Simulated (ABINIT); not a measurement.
**Be2C (Fm-3m): G0W0 in ABINIT against the exchange cutoff**

Aim: move the exchange cutoff of a G0W0 run on Be2C (Fm-3m) over a wide range.

Main program and level: ABINIT 10.8.3; PBE and many-body steps on it, plane waves.

The database entry behind the starting cell differs from later determinations by our own check (0.1 to 0.3 % short, probably kX units), so it need not match the best structure at ambient conditions.

## 1. Set-up

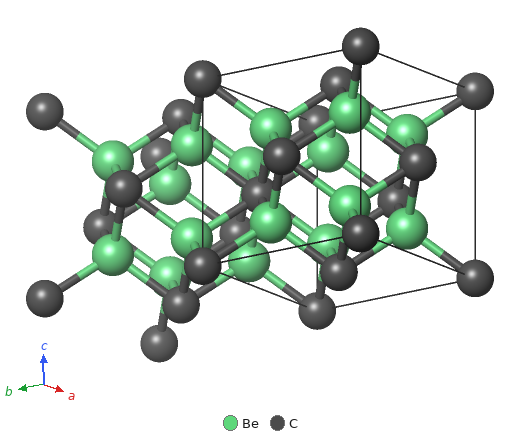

Start, viewed from a free direction; beryllium green, carbon dark grey. 1×2×1 cells are drawn. This picture shows the conventional cell, with its axes. Some periodic images of atoms are drawn too.

The cell and positions come from the Crystallography Open Database and are kept as given unless a step says otherwise.

## 2. Screening, 4×4×4 mesh, 21 bands, screening to 130.6 eV

This step: ABINIT 10.8.3; RPA screening on PBE, plane waves, norm-conserving pseudopotentials.

The RPA dielectric matrix is built and inverted for each q.

Input file run.abi:

```
acell 3*1.0 Angstrom
rprim 
  -0.000000000000 2.165000000000 2.165000000000
  2.165000000000 0.000000000000 2.165000000000
  2.165000000000 2.165000000000 -0.000000000000
ntypat 2
znucl 4 6
natom 3
typat 1 1 2
xred 
  0.250000000000 0.250000000000 0.250000000000
  0.750000000000 0.750000000000 0.750000000000
  0.000000000000 0.000000000000 0.000000000000
pp_dirpath "pseudos"
pseudos "Be.upf, C.upf"
ecut 38
ngkpt 4 4 4
nshiftk 1
shiftk 0 0 0
kptopt 1
chksymbreak 0
istwfk *1
occopt 1
irdwfk 1
optdriver 3
nband 21
ecuteps 4.8
inclvkb 2
awtr 1
symchi 1
indata_prefix "in"
outdata_prefix "out"
tmpdata_prefix "tmp"
```

Command:

```bash
$ OMP_NUM_THREADS=1 mpirun -n 4 abinit run.abi > log
```

The log of the run:

```text
.Version 10.8.3 of ABINIT. v10.8.2 released Aug 2026.

 Symmetries : space group Fm -3 m (#225); Bravais cF (face-center cubic)
[... echo of the input left out ...]
== DATASET  1 ==================================================================
-   mpi_nproc: 4, omp_nthreads: 1 (-1 if OMP is not activated)

--- !DatasetInfo
iteration_state: {dtset: 1, }
dimensions: {natom: 3, nkpt: 8, mband: 21, nsppol: 1, nspinor: 1, nspden: 1, mpw: 1540, }
cutoff_energies: {ecut:  38.0, pawecutdg:  -1.0, }
electrons: {nelect:   1.20000000E+01, charge:   0.00000000E+00, occopt:   1.00000000E+00, tsmear:   1.00000000E-02, }

 SCREENING: Calculation of the susceptibility and dielectric matrices

 Based on a program developped by R.W. Godby, V. Olevano, G. Onida, and L. Reining.
 Incorporated in ABINIT by V. Olevano, G.-M. Rignanese, and M. Torrent.
.Using double precision arithmetic ; gwpc =  8

[... cell and pseudopotentials left out ...]
--------------------------------------------------------------------------------

 ==== K-mesh for the wavefunctions ====
 Number of points in the irreducible wedge :     8
[... list of points left out ...]
 Together with 48 symmetry operations and time-reversal symmetry
 yields    64 points in the full Brillouin Zone.

 ==== Q-mesh for the screening function ====
 Number of points in the irreducible wedge :     8
[... list of points left out ...]
 Together with 48 symmetry operations and time-reversal symmetry
 yields    64 points in the full Brillouin Zone.

 setmesh: FFT mesh size selected  =    24x   24x   24
          total number of points  =        13824

 vcoul_init : cutoff-mode = AUXILIARY_FUNCTION
 q-points for optical limit:   1
     1)      0.000010    0.000020    0.000030

- screening: taking advantage of time-reversal symmetry
- Maximum band index for partially occupied states nbvw = 6
- Remaining bands to be divided among processors   nbcw = 15
- Number of bands treated by each node ~3

 Number of electrons calculated from density =   12.0000; Expected =   12.0000
 average of density, n =  0.087616
 r_s =    1.3967
 omega_plasma =   28.5526 [eV]

 calculating chi0 at frequencies [eV] :
  1    0.000000E+00    0.000000E+00
  2    0.000000E+00    2.855263E+01

--------------------------------------------------------------------------------
  q-point number  1        q = ( 0.000000, 0.000000, 0.000000) [r.l.u.]
--------------------------------------------------------------------------------
[... chi0 elements left out ...]
 For q-point:  0.000010 0.000020 0.000030
  dielectric constant =   8.2358
  dielectric constant without local fields =   9.0061

  Average fulfillment of the sum rule on Im[epsilon] for q-point    1 :     33.25  [%]
[... wings left out ...]
  q-point number  2        q = ( 0.250000, 0.000000, 0.000000) [r.l.u.]
--------------------------------------------------------------------------------
[... chi0 elements left out ...]
  Average fulfillment of the sum rule on Im[epsilon] for q-point    2 :     61.78  [%]

 [... 6 further q-points ...]
```

The job ended after 2.3 s (4 MPI ranks of Arm Neoverse V2, shared host; peak memory 0.09 GiB; 9 s of CPU time).

This step gave:

```
ε∞ with local fields, on this mesh, along the program's q direction : 8.236
the same without local fields                                       : 9.006
plasma frequency                                                    : 28.55 eV
plane waves in the screening matrix                                 : 65
```

Local fields lower ε∞ by 9 %. On a Γ-centred mesh this coarse the value itself is usually too large, while a short band sum pulls it down.

## 3. 3.8 Ha

This step: G0W0 on PBE, plane waves, norm-conserving pseudopotentials.

Changes to run.abi since step 2:

```diff
@@ -24,8 +24,17 @@
 irdwfk 1
-optdriver 3
+optdriver 4
 nband 21
+gwcalctyp 0
+ecutsigx 3.8
+symsigma 1
+nkptgw 2
+kptgw 
+  0.0000000000 0.0000000000 0.0000000000
+  0.5000000000 0.5000000000 0.0000000000
+bdgw 
+  4 9
+  5 8
 ecuteps 4.8
-inclvkb 2
-awtr 1
-symchi 1
+irdscr 1
+ppmodel 1
 indata_prefix "in"
```

The log of the run:

```text
.Version 10.8.3 of ABINIT. v10.8.2 released Aug 2026.

 Symmetries : space group Fm -3 m (#225); Bravais cF (face-center cubic)
[... echo of the input left out ...]
== DATASET  1 ==================================================================
-   mpi_nproc: 4, omp_nthreads: 1 (-1 if OMP is not activated)

--- !DatasetInfo
iteration_state: {dtset: 1, }
dimensions: {natom: 3, nkpt: 8, mband: 21, nsppol: 1, nspinor: 1, nspden: 1, mpw: 1540, }
cutoff_energies: {ecut:  38.0, pawecutdg:  -1.0, }
electrons: {nelect:   1.20000000E+01, charge:   0.00000000E+00, occopt:   1.00000000E+00, tsmear:   1.00000000E-02, }

 SIGMA: Calculation of the GW corrections

 Based on a program developped by R.W. Godby, V. Olevano, G. Onida, and L. Reining.
 Incorporated in ABINIT by V. Olevano, G.-M. Rignanese, and M. Torrent.
.Using double precision arithmetic ; gwpc =  8

[... cell and pseudopotentials left out ...]
--------------------------------------------------------------------------------

 ==== K-mesh for the wavefunctions ====
 Number of points in the irreducible wedge :     8
[... list of points left out ...]
 Together with 48 symmetry operations and time-reversal symmetry
 yields    64 points in the full Brillouin Zone.

 ==== Q-mesh for screening function ====
 Number of points in the irreducible wedge :     8
[... list of points left out ...]
 Together with 48 symmetry operations and time-reversal symmetry
 yields    64 points in the full Brillouin Zone.

 vcoul_init : cutoff-mode = AUXILIARY_FUNCTION
 q-points for optical limit:   1
     1)      0.000010    0.000020    0.000030
 setmesh: FFT mesh size selected  =    24x   24x   24
          total number of points  =        13824

 Number of electrons calculated from density =   12.0000; Expected =   12.0000
 average of density, n =  0.087616
 r_s =    1.3967
 omega_plasma =   28.5526 [eV]

 === KS Band Gaps ===
  >>>> For spin  1
   Minimum direct gap =   4.1717 [eV], located at k-point      :   0.0000  0.0000  0.0000
   Fundamental gap    =   1.1744 [eV], Top of valence bands at :   0.0000  0.0000  0.0000
                                       Bottom of conduction at :   0.5000  0.5000  0.0000
 SIGMA fundamental parameters:
 PLASMON POLE MODEL  1
 number of plane-waves for SigmaX                   59
 number of plane-waves for SigmaC and W             59
 number of plane-waves for wavefunctions          1471
 number of bands                                    21
 number of independent spin polarizations            1
 number of spinorial components                      1
 number of k-points in IBZ                           8
 number of q-points in IBZ                           8
 number of symmetry operations                      48
 number of k-points in BZ                           64
 number of q-points in BZ                           64
 number of frequencies for dSigma/dE                 9
 frequency step for dSigma/dE [eV]                0.25
 number of omega for Sigma on real axis              0
 max omega for Sigma on real axis  [eV]           0.00
 zcut for avoiding poles [eV]                     0.10

 EPSILON^-1 parameters (SCR file):
 dimension of the eps^-1 matrix on file             65
 dimension of the eps^-1 matrix used                59
 number of plane-waves for wavefunctions          1471
 number of bands                                    21
 number of q-points in IBZ                           8
 number of frequencies                               2
 number of real frequencies                          1
 number of imag frequencies                          1

 matrix elements of self-energy operator (all in [eV])

 Perturbative Calculation

--- !SelfEnergy_ee
iteration_state: {dtset: 1, }
kpoint     : [   0.000,    0.000,    0.000, ]
spin       : 1
KS_gap     :    4.172
QP_gap     :    5.109
Delta_QP_KS:    0.937
data: !SigmaeeData |
     Band     E0 <VxcDFT>   SigX SigC(E0)      Z dSigC/dE  Sig(E)    E-E0       E
        4   8.015 -15.028 -16.798   2.563   0.809  -0.237 -14.386   0.642   8.657
        5   8.015 -15.028 -16.798   2.563   0.809  -0.237 -14.386   0.642   8.657
        6   8.015 -15.028 -16.798   2.563   0.809  -0.237 -14.386   0.642   8.657
        7  12.187 -11.931  -6.321  -3.707   0.830  -0.205 -10.352   1.579  13.766
        8  12.187 -11.931  -6.321  -3.707   0.830  -0.205 -10.352   1.579  13.766
        9  12.187 -11.931  -6.321  -3.707   0.830  -0.205 -10.352   1.579  13.766

--- !SelfEnergy_ee
iteration_state: {dtset: 1, }
kpoint     : [   0.500,    0.500,    0.000, ]
spin       : 1
KS_gap     :    5.895
QP_gap     :    6.738
Delta_QP_KS:    0.843
data: !SigmaeeData |
     Band     E0 <VxcDFT>   SigX SigC(E0)      Z dSigC/dE  Sig(E)    E-E0       E
        5   3.294 -13.356 -16.946   3.618   0.793  -0.261 -13.334   0.022   3.316
        6   3.294 -13.356 -16.946   3.618   0.793  -0.261 -13.334   0.022   3.316
        7   9.189 -11.110  -6.592  -3.476   0.830  -0.205 -10.245   0.865  10.055
        8  13.803 -12.523  -6.010  -4.137   0.824  -0.214 -10.566   1.957  15.760

== END DATASET(S) ==============================================================
================================================================================

 -outvars: echo values of variables after computation  --------
           etotal      0.0000000000E+00
            nband          21
             nkpt           8
          spgroup         225
 [... the other variables as echoed above ...]

 Calculation completed.
```

The job ended after 1.7 s (4 MPI ranks; peak memory 0.09 GiB; 6.6 s of CPU time).

Numbers from this step:

| Property | Result |
| --- | --- |
| G0W0 gap on the points computed | 1.398 eV |
| starting gap on the mesh | 1.174 eV |
| k of the valence top | 0, 0, 0 |
| k of the conduction bottom | 0.5, 0.5, 0 |
| Z at the valence top | 0.809 |
| Z at the conduction bottom | 0.83 |
| least direct G0W0 gap on the computed points | 5.109 eV |

## 4. 7.6 Ha

Changes to run.abi since step 3:

```diff
@@ -27,3 +27,3 @@
 gwcalctyp 0
-ecutsigx 3.8
+ecutsigx 7.6
 symsigma 1
```

The log of the run:

```text
.Version 10.8.3 of ABINIT. v10.8.2 released Aug 2026.

 Symmetries : space group Fm -3 m (#225); Bravais cF (face-center cubic)
[... echo of the input left out ...]
== DATASET  1 ==================================================================
-   mpi_nproc: 4, omp_nthreads: 1 (-1 if OMP is not activated)

--- !DatasetInfo
iteration_state: {dtset: 1, }
dimensions: {natom: 3, nkpt: 8, mband: 21, nsppol: 1, nspinor: 1, nspden: 1, mpw: 1540, }
cutoff_energies: {ecut:  38.0, pawecutdg:  -1.0, }
electrons: {nelect:   1.20000000E+01, charge:   0.00000000E+00, occopt:   1.00000000E+00, tsmear:   1.00000000E-02, }

 SIGMA: Calculation of the GW corrections

 Based on a program developped by R.W. Godby, V. Olevano, G. Onida, and L. Reining.
 Incorporated in ABINIT by V. Olevano, G.-M. Rignanese, and M. Torrent.
.Using double precision arithmetic ; gwpc =  8

[... cell and pseudopotentials left out ...]
--------------------------------------------------------------------------------

 ==== K-mesh for the wavefunctions ====
 Number of points in the irreducible wedge :     8
[... list of points left out ...]
 Together with 48 symmetry operations and time-reversal symmetry
 yields    64 points in the full Brillouin Zone.

 ==== Q-mesh for screening function ====
 Number of points in the irreducible wedge :     8
[... list of points left out ...]
 Together with 48 symmetry operations and time-reversal symmetry
 yields    64 points in the full Brillouin Zone.

 vcoul_init : cutoff-mode = AUXILIARY_FUNCTION
 q-points for optical limit:   1
     1)      0.000010    0.000020    0.000030
 setmesh: FFT mesh size selected  =    24x   24x   24
          total number of points  =        13824

 Number of electrons calculated from density =   12.0000; Expected =   12.0000
[...]
number of omega for Sigma on real axis              0
 max omega for Sigma on real axis  [eV]           0.00
 zcut for avoiding poles [eV]                     0.10

 EPSILON^-1 parameters (SCR file):
 dimension of the eps^-1 matrix on file             65
 dimension of the eps^-1 matrix used                65
 number of plane-waves for wavefunctions          1471
 number of bands                                    21
 number of q-points in IBZ                           8
 number of frequencies                               2
 number of real frequencies                          1
 number of imag frequencies                          1

 matrix elements of self-energy operator (all in [eV])

 Perturbative Calculation

--- !SelfEnergy_ee
iteration_state: {dtset: 1, }
kpoint     : [   0.000,    0.000,    0.000, ]
spin       : 1
KS_gap     :    4.172
QP_gap     :    5.176
Delta_QP_KS:    1.005
data: !SigmaeeData |
     Band     E0 <VxcDFT>   SigX SigC(E0)      Z dSigC/dE  Sig(E)    E-E0       E
        4   8.015 -15.028 -17.066   2.559   0.808  -0.237 -14.607   0.422   8.437
        5   8.015 -15.028 -17.066   2.559   0.808  -0.237 -14.607   0.422   8.437
        6   8.015 -15.028 -17.066   2.559   0.808  -0.237 -14.607   0.422   8.437
[...]
--- !SelfEnergy_ee
iteration_state: {dtset: 1, }
kpoint     : [   0.500,    0.500,    0.000, ]
spin       : 1
KS_gap     :    5.895
QP_gap     :    6.806
Delta_QP_KS:    0.910
data: !SigmaeeData |
     Band     E0 <VxcDFT>   SigX SigC(E0)      Z dSigC/dE  Sig(E)    E-E0       E
[...]
7   9.189 -11.110  -6.679  -3.476   0.830  -0.205 -10.318   0.792   9.981
        8  13.803 -12.523  -6.334  -4.137   0.824  -0.214 -10.833   1.690  15.492

== END DATASET(S) ==============================================================
================================================================================

 -outvars: echo values of variables after computation  --------
           etotal      0.0000000000E+00
            nband          21
             nkpt           8
          spgroup         225
 [... the other variables as echoed above ...]

 Calculation completed.
```

Run time: 1.8 s. Hardware: 4 MPI ranks; peak memory 0.09 GiB.

This step gave:

| Item | Value |
| --- | --- |
| G0W0 gap on the points computed | 1.544 eV |
| starting gap on the mesh | 1.174 eV |
| k of the valence top | 0, 0, 0 |
| k of the conduction bottom | 0.5, 0.5, 0 |
| Z at the valence top | 0.808 |
| Z at the conduction bottom | 0.83 |
| least direct G0W0 gap on the computed points | 5.176 eV |

(Part 1 of 2 ends here.)

[Paths, hosts, dates, memory and timing lines, banners, echoed tables and standing remarks are left out of the program output.]

[Logs are printed without paths, hosts, clocks, repeated set-up lines and the standing remarks that a program may print on its own settings, such as how far it seeks lower states.]

[Runs of the session that timed out or met a known fault of the program may be left out.]

[Hosts, paths, dates, database ids (printed as entryN), source tags and the programs' standing remarks are cut or masked in the printed files.]

[G0W0 gaps are taken among the corrected bands and points alone; a level outside them can change the order at an edge.]

[Where the unnamed code stands beside ABINIT at settings called matched, ABINIT's density can come from a denser mesh and the files from another edition; pairs whose starting gaps differed by over 0.03 eV were left out, so agreement reads better than it is.]
